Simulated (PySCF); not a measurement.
# B3LYP/aug-cc-pVTZ run of H2S (hydrogen sulfide)

What is the vertical singlet–triplet gap of H2S (hydrogen sulfide) at B3LYP/aug-cc-pVTZ? 

Program for the calculation: PySCF 2.14.0.

3 further runs of the same task are left out: 3 set aside as unsound or not needed. Runs told in other sessions of the task aren't counted.

**The experiment to reproduce.**

NIST CCCBDB quotes, for the gas: dipole moment 0.97 D.

How close the calculation comes is told below.

### 1 The system as given

The species is H2S (3 atoms), meant as a singlet with charge 0. As SMILES, `S`. Geometry: relaxed at PBE0-D4/def2-TZVP.

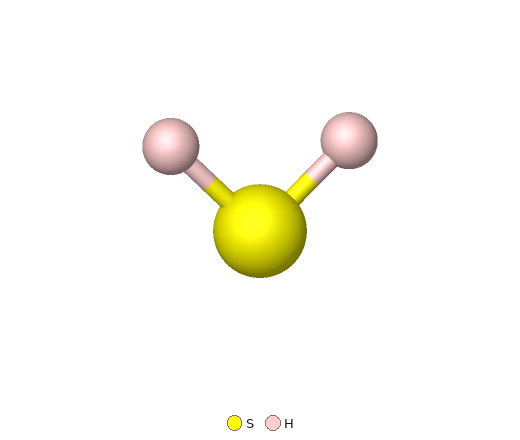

Viewed from a chosen angle; sulfur yellow, hydrogen pink.

### 2 The energy at B3LYP/aug-cc-pVTZ

input.xyz

```xyz
3
H2S
S      0.495500    -0.280600     0.243900
H      0.097900     0.997700     0.162400
H     -0.593400    -0.717100    -0.406300
```

calc.py

```python
from pyscf import gto, dft

system = gto.M(
    atom='input.xyz',
    max_memory=1860,
    verbose=3,
    charge=0,
    basis='aug-cc-pvtz',
)

myscf = dft.RKS(system)
myscf.xc = 'b3lyp'
myscf.grids.level = 5
myscf.conv_tol = 1e-10
myscf.kernel()
if not myscf.converged:
    myscf = myscf.newton().run(myscf.mo_coeff, myscf.mo_occ)

energy = myscf.e_tot
print('Final energy', energy)
```

Started as:

```bash
$ OMP_NUM_THREADS=1 python calc.py
```

Output:

```text
converged SCF energy = -399.432248595053
Final energy -399.43224859505335
```

Wall time 6.6 s (1 thread of Arm Neoverse V1, shared host); peak memory 0.47 GiB.

### 3 The triplet at the same level

mol.xyz

```xyz
3
H2S
S      0.495500    -0.280600     0.243900
H      0.097900     0.997700     0.162400
H     -0.593400    -0.717100    -0.406300
```

run.py

```python
from pyscf import gto, dft

system = gto.Mole()
system.atom = 'mol.xyz'
system.max_memory = 1860
system.verbose = 4
system.spin = 2
system.charge = 0
system.basis = 'aug-cc-pvtz'
system.build()

mf = dft.UKS(system)
mf.xc = 'b3lyp'
mf.conv_tol = 1e-10
mf.grids.level = 5
mf.kernel()
if not mf.converged:
    mf = mf.newton().run(mf.mo_coeff, mf.mo_occ)

energy = mf.e_tot
print('Final energy', energy)
```

Started as:

```bash
$ OMP_NUM_THREADS=1 python run.py
```

Output:

```text
PySCF version 2.14.0

[INPUT] num. atoms = 3
[INPUT] num. electrons = 18
[INPUT] charge = 0
[INPUT] spin (= nelec alpha-beta = 2S) = 2
[INPUT] symmetry False subgroup None
[INPUT] Mole.unit = angstrom
[INPUT] Symbol           X                Y                Z      unit          X                Y                Z       unit  Magmom
[INPUT]  1 S      0.495500000000  -0.280600000000   0.243900000000 AA    0.936359294722  -0.530257150553   0.460904201781 Bohr   0.0
[INPUT]  2 H      0.097900000000   0.997700000000   0.162400000000 AA    0.185004187595   1.885379754479   0.306891522629 Bohr   0.0
[INPUT]  3 H     -0.593400000000  -0.717100000000  -0.406300000000 AA   -1.121363482317  -1.355122603926  -0.767795724411 Bohr   0.0

nuclear repulsion = 12.8990794850008
number of shells = 31
number of NR pGTOs = 125
number of NR cGTOs = 96
basis = aug-cc-pvtz
ecp = {}

[... 34 lines left out ...]
[... the frontier-level lines of each cycle are left out ...]
[... 11 lines left out ...]
[... 11 lines left out ...]
[... 11 lines left out ...]
[... 11 lines left out ...]
[... 11 lines left out ...]
[... 5 lines left out ...]

cycle= 12 E= -399.224040939755  delta_E= 7.97e-08  |g|= 6.44e-06  |ddm|= 0.00628


cycle= 13 E= -399.22404093836  delta_E= 1.39e-09  |g|= 9.33e-07  |ddm|= 0.000911


cycle= 14 E= -399.224040938361  delta_E= -5.12e-13  |g|= 3.86e-07  |ddm|= 5.98e-05


Extra cycle  E= -399.224040938363  delta_E= -2.5e-12  |g|= 2.53e-07  |ddm|= 1.4e-06
converged SCF energy = -399.224040938363  <S^2> = 2.0036055  2S+1 = 3.0024027
Final energy -399.22404093836315
```

Wall time 15 s (1 thread of Arm Neoverse V1, shared host); peak memory 0.49 GiB.

### 4 Summary of results

Level: B3LYP/aug-cc-pVTZ.

| quantity | value |
| --- | --- |
| singlet: total energy | -399.43225 Eh |
| singlet: dipole moment | 0.99 D |
| singlet: HOMO energy | -7.33 eV |
| singlet: LUMO energy | -0.60 eV |
| singlet: HOMO–LUMO gap | 6.73 eV |
| triplet: total energy | -399.22404 Eh |
| triplet: dipole moment | 1.14 D |
| triplet: HOMO energy (highest over α and β) | -2.85 eV |
| triplet: ⟨S²⟩ | 2.004 |
| vertical energy of the triplet above the singlet | 5.666 eV |

In words: At this shape the triplet lies 5.67 eV (547 kJ/mol) above the singlet. At B3LYP/aug-cc-pVTZ: Experiment gives 0.97 D for the dipole moment (NIST CCCBDB), so the computed value is 0.02 D (2.1 %) too high.
